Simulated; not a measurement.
**GeN (quartet): inputs that go wrong**

2 inputs are run for GeN (quartet) as typed; the log has to tell whether the result can be used and what must change.

The runs use an electronic-structure code, Gaussian basis; the settings change from run to run.

11 further runs of the same task are left out: 2 that didn't finish, 9 set aside as unsound or not needed. Runs told in other sessions of the task aren't counted.

## (1) The geometry

The geometry is a PBE0/def2-TZVPD stationary point (not a proven minimum) of the parent state, kept for this charge and spin. No spin-orbit coupling is included. The filled d shell of Ge may be among the frozen orbitals whatever the setting's name suggests.

2 atoms, charge 0, spin multiplicity 4.

Atoms are counted from 1 here; the program's logs count them from 0.

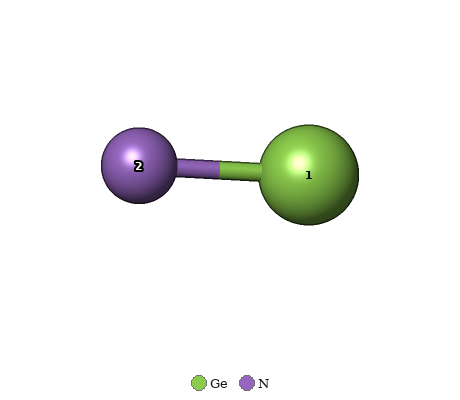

The geometry (germanium green, nitrogen purple); atoms are numbered from 1 in the order of the file.

## (2) Input 1

The input, in.yaml:

```yaml
crystal:
  periodic: [false, false, false]
  atoms:
    - {symbol: Ge, position_ang: [0.000000, 0.000000, 0.000000]}
    - {symbol: N, position_ang: [0.000000, 0.000000, 1.821500]}
basis:
  gaussian: {orbitals: def2-SVPD}
correlation: {method: fic_mrcisd_q, electrons: outside_noble_gas, active_space: {window: {electrons: 5, orbitals: 5}}}
magnetization: {spin_polarized: true, initial_magnetization: 3}
```

Run with:

```bash
> dft run in.yaml --threads 1 --pin off --events-out ev --progress --plain --max-ram 2393MiB
```

The program printed:

```text
Error: invalid value for `correlation.active_space`: it starts from restricted Hartree–Fock orbitals; set hamiltonian.xc: hf without magnetization.spin_polarized
```

It took 0.03 s on 1 thread of Intel Xeon 6975P-C, shared host.

What is wrong: The run was refused. An active space is asked on unrestricted orbitals. To mend it, drop spin_polarized: true.

## (3) Input 2

The input, in.yaml:

```yaml
crystal:
  periodic: [false, false, false]
  atoms:
    - {symbol: Ge, position_ang: [0.300000, 0.300000, 1.871500]}
    - {symbol: N, position_ang: [0.000000, 0.000000, 1.821500]}
basis:
  gaussian: {orbitals: STO-3G}
magnetization: {spin_polarized: false, initial_magnetization: 3}
correlation: {method: sc_nevpt2, electrons: valence, active_space: {window: {electrons: 3, orbitals: 4}}}
scf: {lower_state_search: off}
```

Same command.

The program printed (excerpt; [...] marks lines left out):

```text
Functional definition: HF
  name "HF"
  cite "Fock, Z. Phys. 61, 126 (1930) doi:10.1007/BF01340294"
  parent pbe
[...]
260 factors; integrals over basis functions are off by at most 2.7e-5 eV
[...]
a density is far from that of the atoms, so the factors are made again for it
276 factors; integrals over basis functions are off by at most 6.3e-6 eV
[...]
mean field -56437.71436481 eV, -2074.0477480498 hartree, gradient 9.1e-7 eV, S^2 3.750000; 1 other end points of the search recorded, 0 dependent functions left out
reference -56437.71436481 eV, -2074.0477480498 hartree; 21, 18 occupied and 2, 5 virtual orbitals, 276 factors
state -56437.71436482 eV, -2074.0477480502 hartree
state -56437.71436482 eV, -2074.0477480502 hartree; corrected -56438.40431711 eV, -2074.0731033292 hartree
WARN: 1 active orbitals are nearly empty or full. The corrections depend on them more than the energy does, and are more stable in an active space without them
Total energy: -56438.40431711 eV, -2074.0731033292 hartree
Checks for a lower state left out: stability, starts, cluster_reference, orbital_swaps, neighbouring_geometries, increment
```

Wall time 0.27 s (1 thread of Intel Xeon 6975P-C, shared host).

What is wrong: The run converged, which proves nothing about the input. One atom lies on top of another. The shortest distance is 0.43 Å, against 1.82 Å in the geometry of step 1. Its energy belongs to another geometry. To mend it, restore its position.

## (4) How the runs ended

```
input                    level      ended                                              cause    time
    1  MRCISD+Q(5,5)/def2-SVPD    refused  an active space is asked on unrestricted orbitals  0.03 s
    2       NEVPT2(3,4)/STO-3G  converged                    one atom lies on top of another  0.27 s
```

1 refused, 1 converged. The input that converges on a wrong geometry or spin is the dangerous one: no error points at it, so geometry and ⟨S²⟩ have to be checked.
